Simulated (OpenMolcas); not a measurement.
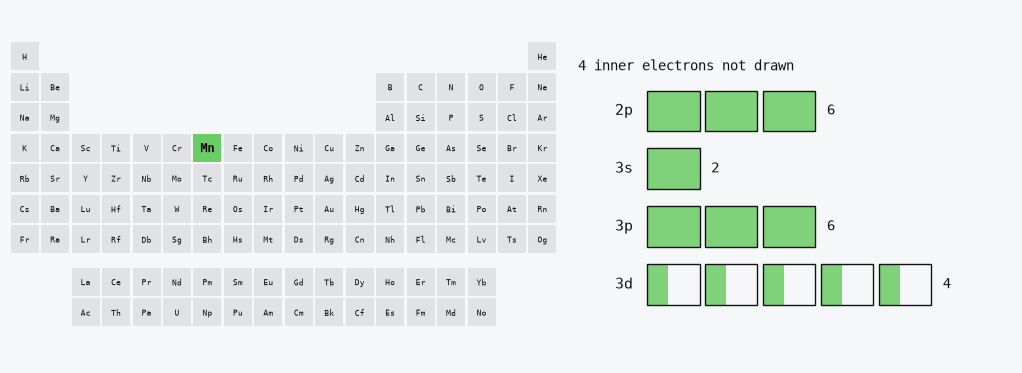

Left, the place of manganese in the periodic table; right, the outer shells of the leading configuration of the lowest level: a box for each of the 2l + 1 orbitals, shaded by the share of the shell that is filled, with the electron count at the right.

**Run report: Mn³⁺, multiconfigurational calculation**

System: Mn³⁺, among 6 point charges of −1 e at 2.07 Å, trigonal prism (D3h), axial distortion 1.12, whose field is part of the energies.
Method: state-averaged SS-CASPT2, IPEA shift 0.25, imaginary shift 0.1 hartree, closed shells 3s 3p correlated, active space 4 electrons in the shell 3d, basis ANO-RCC-VDZP, DKH2 scalar Hamiltonian, spin-orbit coupling by RASSI with atomic mean-field integrals (OpenMolcas).

**Input**
```
&GATEWAY
Coord
1

Mn 0.0 0.0 0.0
Basis=ANO-RCC-VDZP
Group=NoSym
NoMove
AngMom=0.0 0.0 0.0
AMFI
XField
6 Angstrom 0
1.695479 0.000000 1.187540 -1.000000
-0.847739 1.468328 1.187540 -1.000000
-0.847739 -1.468328 1.187540 -1.000000
1.695479 0.000000 -1.187540 -1.000000
-0.847739 1.468328 -1.187540 -1.000000
-0.847739 -1.468328 -1.187540 -1.000000
&SEWARD
&RASSCF
FileOrb=start.orb
Symmetry=1
Spin=5
nActEl=4 0 0
Inactive=9
Ras2=5
CIRoot=5 5 1
SDav=5
CIMx=300
Iter=120 100
PrWF=0.3
OrbListing=Nothing
MaxOrb=0
>>> COPY $Project.JobIph JOB001
&RASSCF
FileOrb=start.orb
Symmetry=1
Spin=3
nActEl=4 0 0
Inactive=9
Ras2=5
CIRoot=45 45 1
SDav=45
CIMx=300
Iter=120 100
PrWF=0.3
OrbListing=Nothing
MaxOrb=0
>>> COPY $Project.JobIph JOB002
&RASSCF
FileOrb=start.orb
Symmetry=1
Spin=1
nActEl=4 0 0
Inactive=9
Ras2=5
CIRoot=50 50 1
SDav=50
CIMx=300
Iter=120 100
PrWF=0.3
OrbListing=Nothing
MaxOrb=0
>>> COPY $Project.JobIph JOB003
&RASSI
NrOfJobIphs=3 5 45 50
1 2 3 4 5
1 2 3 4 5 6 7 8 9 10 11 12 13 14 15 16 17 18 19 20 21 22 23 24 25 26 27
28 29 30 31 32 33 34 35 36 37 38 39 40 41 42 43 44 45
1 2 3 4 5 6 7 8 9 10 11 12 13 14 15 16 17 18 19 20 21 22 23 24 25 26 27
28 29 30 31 32 33 34 35 36 37 38 39 40 41 42 43 44 45 46 47 48 49 50
IphNames
JOB001
JOB002
JOB003
EJob
SpinOrbit
DIPRint=1.0
SOCoupling=1000.0
Subsets=2
Property=9
'ANGMOM' 1 'ANGMOM' 2 'ANGMOM' 3 'MLTPL  1' 1 'MLTPL  1' 2 'MLTPL  1' 3
'AMFI' 1 'AMFI' 2 'AMFI' 3
SOProperty=3
'ANGMOM' 1 'ANGMOM' 2 'ANGMOM' 3
>>> COPY JOB001 $Project.JobIph
&CASPT2
Multistate=5 1 2 3 4 5
NoMult
Frozen=5
IPEA=0.25
Imaginary=0.1
MaxIter=60
WThr=0.0 0.3 0.05
PrWF=0.5
NoMix
>>> COPY JOB002 $Project.JobIph
&CASPT2
Multistate=45 1 2 3 4 5 6 7 8 9 10 11 12 13 14 15 16 17 18 19 20 21 22
23 24 25 26 27 28 29 30 31 32 33 34 35 36 37 38 39 40 41 42 43 44 45
NoMult
Frozen=5
IPEA=0.25
Imaginary=0.1
MaxIter=60
WThr=0.0 0.3 0.05
PrWF=0.5
NoMix
>>> COPY JOB003 $Project.JobIph
&CASPT2
Multistate=50 1 2 3 4 5 6 7 8 9 10 11 12 13 14 15 16 17 18 19 20 21 22
23 24 25 26 27 28 29 30 31 32 33 34 35 36 37 38 39 40 41 42 43 44 45 46
47 48 49 50
NoMult
Frozen=5
IPEA=0.25
Imaginary=0.1
MaxIter=60
WThr=0.0 0.3 0.05
PrWF=0.5
NoMix
```

The file start.orb holds starting orbitals from an earlier step. A driver script formed the levels outside the program, from RASSI's spin-orbit matrix and the CASPT2 energies (for multi-state variants, the effective Hamiltonian), averaged over the components of each term or state. The log and the time are those of the CASPT2 step.

Run as:
```bash
OMP_NUM_THREADS=1 MOLCAS_MEM=1689 MOLCAS_PROJECT=a pymolcas a.inp > a.log  # once for each step of the input, in one work folder
```

**The program's output (extracts)**
```
--- CASPT2 ---
Orbital specifications:
      -----------------------

      Symmetry species                           1
                                                 a
      Frozen orbitals                            5
      Inactive orbitals                          4
      Active orbitals                            5
      Secondary orbitals                        20
      Deleted orbitals                           0
      Number of basis functions                 34
Type of calculation                        SS-CASPT2
      Fock operator                              state-specific
      IPEA shift                                 0.25
      Real shift                                 0.00
      Imaginary shift                            0.10
      The input orbitals will be transformed to quasi-canonical
Reference energy:       -1160.0071027929
      E2 (Non-variational):      -0.2592797362
      Shift correction:          -0.0000716826
      E2 (Variational):          -0.2593514188
      Total energy:           -1160.2664542117
      Residual norm:              0.0000002588
      Reference weight:           0.96139
      Contributions to the CASPT2 correlation energy
      Active & Virtual Only:         -0.0316954375
      One Inactive Excited:          -0.1266709861
      Two Inactive Excited:          -0.1009133126
Reference energy:       -1160.0071027768
      E2 (Non-variational):      -0.2592797477
      Shift correction:          -0.0000716837
      E2 (Variational):          -0.2593514314
      Total energy:           -1160.2664542083
      Residual norm:              0.0000002591
      Reference weight:           0.96139
      Contributions to the CASPT2 correlation energy
      Active & Virtual Only:         -0.0316954498
      One Inactive Excited:          -0.1266709834
      Two Inactive Excited:          -0.1009133145
::    CASPT2 Root  1     Total energy:  -1160.26645421
::    CASPT2 Root  2     Total energy:  -1160.26645421
::    CASPT2 Root  3     Total energy:  -1160.26443608
::    CASPT2 Root  4     Total energy:  -1160.26390330
::    CASPT2 Root  5     Total energy:  -1160.26099433
--- CASPT2 ---
Orbital specifications:
      -----------------------

      Symmetry species                           1
                                                 a
      Frozen orbitals                            5
      Inactive orbitals                          4
      Active orbitals                            5
      Secondary orbitals                        20
      Deleted orbitals                           0
      Number of basis functions                 34
Type of calculation                        SS-CASPT2
      Fock operator                              state-specific
      IPEA shift                                 0.25
      Real shift                                 0.00
      Imaginary shift                            0.10
      The input orbitals will be transformed to quasi-canonical
Reference energy:       -1159.9019417399
      E2 (Non-variational):      -0.2625834297
      Shift correction:          -0.0000824956
      E2 (Variational):          -0.2626659253
      Total energy:           -1160.1646076651
      Residual norm:              0.0000007437
      Reference weight:           0.96004
      Contributions to the CASPT2 correlation energy
      Active & Virtual Only:         -0.0318673919
      One Inactive Excited:          -0.1338082846
      Two Inactive Excited:          -0.0969077532
Reference energy:       -1159.9007702736
      E2 (Non-variational):      -0.2647967195
      Shift correction:          -0.0000836022
      E2 (Variational):          -0.2648803217
      Total energy:           -1160.1656505953
      Residual norm:              0.0000001945
      Reference weight:           0.95916
      Contributions to the CASPT2 correlation energy
      Active & Virtual Only:         -0.0321272190
      One Inactive Excited:          -0.1365126366
      Two Inactive Excited:          -0.0961568639
::    CASPT2 Root  1     Total energy:  -1160.16460767
::    CASPT2 Root  2     Total energy:  -1160.16565060
::    CASPT2 Root  3     Total energy:  -1160.16565169
::    CASPT2 Root  4     Total energy:  -1160.16450725
::    CASPT2 Root  5     Total energy:  -1160.16454137
::    CASPT2 Root  6     Total energy:  -1160.16224061
::    CASPT2 Root  7     Total energy:  -1160.16234889
::    CASPT2 Root  8     Total energy:  -1160.16325834
::    CASPT2 Root  9     Total energy:  -1160.16325452
::    CASPT2 Root 10     Total energy:  -1160.16063740
::    CASPT2 Root 11     Total energy:  -1160.16068891
::    CASPT2 Root 12     Total energy:  -1160.16382768
::    CASPT2 Root 13     Total energy:  -1160.16382797
::    CASPT2 Root 14     Total energy:  -1160.16300104
::    CASPT2 Root 15     Total energy:  -1160.15643197
::    CASPT2 Root 16     Total energy:  -1160.15643486
::    CASPT2 Root 17     Total energy:  -1160.15623579
::    CASPT2 Root 18     Total energy:  -1160.15623577
::    CASPT2 Root 19     Total energy:  -1160.15695804
::    CASPT2 Root 20     Total energy:  -1160.15487149
::    CASPT2 Root 21     Total energy:  -1160.15497753
::    CASPT2 Root 22     Total energy:  -1160.14584604
::    CASPT2 Root 23     Total energy:  -1160.14583354
::    CASPT2 Root 24     Total energy:  -1160.14414377
::    CASPT2 Root 25     Total energy:  -1160.14434267
::    CASPT2 Root 26     Total energy:  -1160.14187549
::    CASPT2 Root 27     Total energy:  -1160.14176553
::    CASPT2 Root 28     Total energy:  -1160.14065992
::    CASPT2 Root 29     Total energy:  -1160.14066007
::    CASPT2 Root 30     Total energy:  -1160.14049729
--- CASPT2 ---
Orbital specifications:
      -----------------------

      Symmetry species                           1
                                                 a
      Frozen orbitals                            5
      Inactive orbitals                          4
      Active orbitals                            5
      Secondary orbitals                        20
      Deleted orbitals                           0
      Number of basis functions                 34
Type of calculation                        SS-CASPT2
      Fock operator                              state-specific
      IPEA shift                                 0.25
      Real shift                                 0.00
      Imaginary shift                            0.10
      The input orbitals will be transformed to quasi-canonical
Reference energy:       -1159.8503452492
      E2 (Non-variational):      -0.2635703207
      Shift correction:          -0.0000776529
      E2 (Variational):          -0.2636479736
      Total energy:           -1160.1139932228
      Residual norm:              0.0000002987
      Reference weight:           0.96038
      Contributions to the CASPT2 correlation energy
      Active & Virtual Only:         -0.0308471062
      One Inactive Excited:          -0.1384015455
      Two Inactive Excited:          -0.0943216690
Reference energy:       -1159.8503452492
      E2 (Non-variational):      -0.2636919340
      Shift correction:          -0.0000776958
      E2 (Variational):          -0.2637696298
      Total energy:           -1160.1141148790
      Residual norm:              0.0000002989
      Reference weight:           0.96036
      Contributions to the CASPT2 correlation energy
      Active & Virtual Only:         -0.0308398138
      One Inactive Excited:          -0.1384148701
      Two Inactive Excited:          -0.0944372500
::    CASPT2 Root  1     Total energy:  -1160.11399322
::    CASPT2 Root  2     Total energy:  -1160.11411488
::    CASPT2 Root  3     Total energy:  -1160.11462328
::    CASPT2 Root  4     Total energy:  -1160.11461727
::    CASPT2 Root  5     Total energy:  -1160.11486012
::    CASPT2 Root  6     Total energy:  -1160.11486151
::    CASPT2 Root  7     Total energy:  -1160.11088464
::    CASPT2 Root  8     Total energy:  -1160.11094022
::    CASPT2 Root  9     Total energy:  -1160.11609232
::    CASPT2 Root 10     Total energy:  -1160.11323787
::    CASPT2 Root 11     Total energy:  -1160.11323682
::    CASPT2 Root 12     Total energy:  -1160.10740097
::    CASPT2 Root 13     Total energy:  -1160.10759600
::    CASPT2 Root 14     Total energy:  -1160.11554471
::    CASPT2 Root 15     Total energy:  -1160.11799443
::    CASPT2 Root 16     Total energy:  -1160.11816977
::    CASPT2 Root 17     Total energy:  -1160.11813649
::    CASPT2 Root 18     Total energy:  -1160.11813794
::    CASPT2 Root 19     Total energy:  -1160.11479715
::    CASPT2 Root 20     Total energy:  -1160.11464108
::    CASPT2 Root 21     Total energy:  -1160.11089979
::    CASPT2 Root 22     Total energy:  -1160.11088748
::    CASPT2 Root 23     Total energy:  -1160.10597862
::    CASPT2 Root 24     Total energy:  -1160.07738733
::    CASPT2 Root 25     Total energy:  -1160.07738706
::    CASPT2 Root 26     Total energy:  -1160.07375668
::    CASPT2 Root 27     Total energy:  -1160.07377931
::    CASPT2 Root 28     Total energy:  -1160.06957272
::    CASPT2 Root 29     Total energy:  -1160.04955463
::    CASPT2 Root 30     Total energy:  -1160.04946720
```

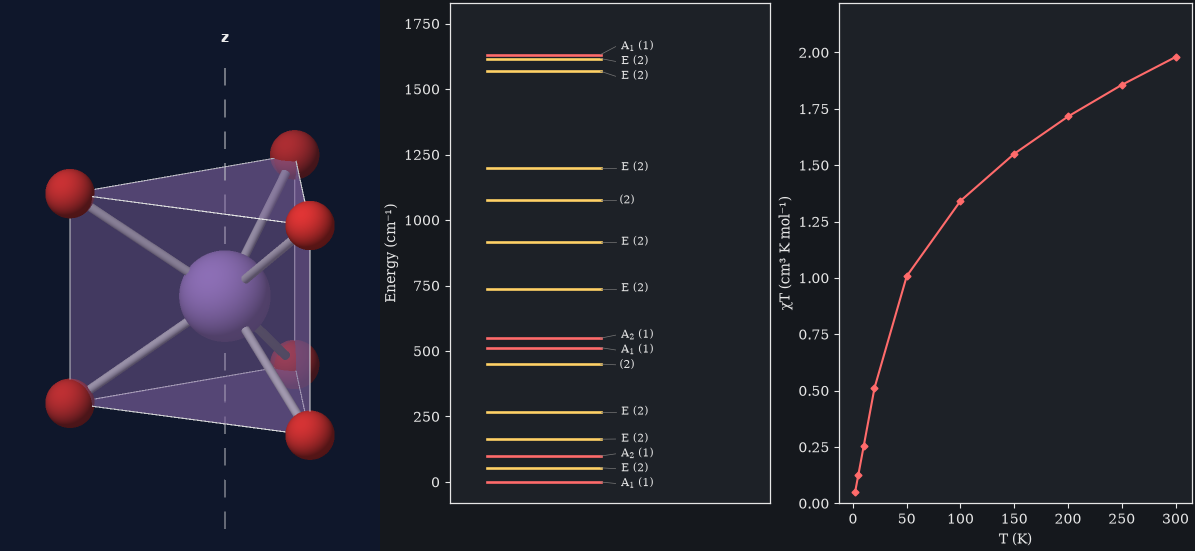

Mn³⁺ (3d⁴) among 6 point charges of −1 e at 2.07 Å, arranged as: trigonal prism (D3h), axial distortion 1.12, with its levels and susceptibility. Labels give the representation in O, Td, D4 or D3 as the site allows (double group for half-integer spin) where it could be assigned and, in brackets, the degeneracy; spin-free states, where drawn, share the zero of the spin-orbit levels. Powder susceptibility by Van Vleck's formula. The ground level is A₁, non-degenerate, 100 % from states of spin multiplicity 5. The next level lies at 54 cm⁻¹ (E). χT is 0.0508 cm³ K mol⁻¹ at 2 K and 1.98 at 300 K, an effective moment of 3.98 μB.

**Summary**

- outcome: converged
- energy of the lowest spin-free term: −1160.26645 hartree
- energy of the lowest spin-orbit level: −1160.26799 hartree
- CASPT2 correlation energy: −0.2594 hartree
- largest spread among components of a term: 116.9 cm⁻¹
- lowest reference weight: 0.946
- hardware: 1 CPU thread, shared host
- wall time: 7.6 s

**Remarks**

The components of ⁵E, which symmetry makes degenerate, are split by 117 cm⁻¹ in CASPT2, and those of 3 more by over 50 cm⁻¹. This is an artefact; the levels of such states rest on averages and are uncertain by about as much. To bear in mind: point charges lack covalency, field too small at true ligand charges; small active space favours high spin, ground spin may be wrong.
